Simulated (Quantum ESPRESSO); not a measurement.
# Valence photoemission of GeSe monolayer stretched by 3 %: which shell makes which peak

GeSe monolayer stretched by 3 %, with a = 3.935 Å and b = 4.511 Å in the plane. Calculated in Quantum ESPRESSO with the PBEsol functional (a plane-wave cutoff of 544 eV and 8 × 6 × 1 k-points). Each shell's density of states is weighted with its atomic cross section and broadened (Gaussian of 0.6 eV, Lorentzian of 0.2 eV growing by 0.03 eV per eV of depth). Atoms further below the surface count less.

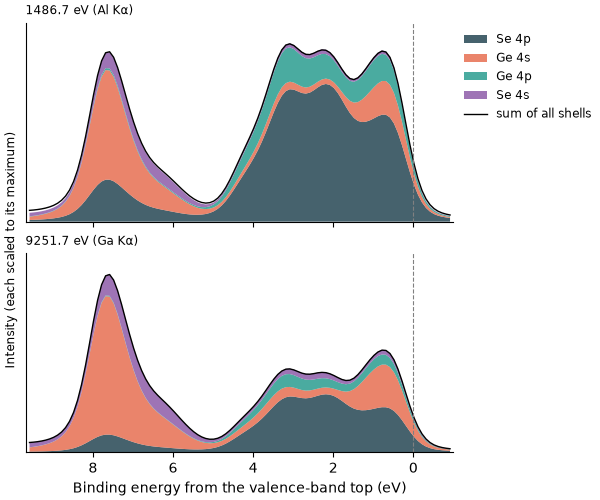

At 1486.7 eV the plotted intensity is a mix of Se 4p (57 %), Ge 4s (24 %) and Ge 4p (12 %). At 9251.7 eV the plotted intensity is a mix of Ge 4s (45 %), Se 4p (36 %) and Se 4s (12 %). The share of Ge 4s grows the most on going to the higher photon energy. Between 1486.7 and 9251.7 eV the cross section per electron falls by a factor of 140 for Se 4p and of 48 for Ge 4s. Other strong lines lie outside the plot: Se 4s at 12.6 eV and Ge 3d at 24.2 eV. Measured levels of such inner shells lie deeper.

Kohn–Sham levels stand in for ionisation energies here, which is an approximation.

Measured cost of this study's runs, whether or not they are used above (PBEsol, GeSe, 4 atoms, k-mesh 8×6×1, cutoff 544.2 eV), all on 4 MPI ranks of Arm Neoverse V1, shared host:

| program | run | wall time |
| --- | --- | --- |
| Quantum ESPRESSO's pw.x | SCF | 39 s |
| Quantum ESPRESSO's projwfc.x | projections | 1.3 s |

Each time is that of one step. Some steps read the files of earlier runs, which need not all be listed here.

[This study's Quantum ESPRESSO runs used version 7.5.]
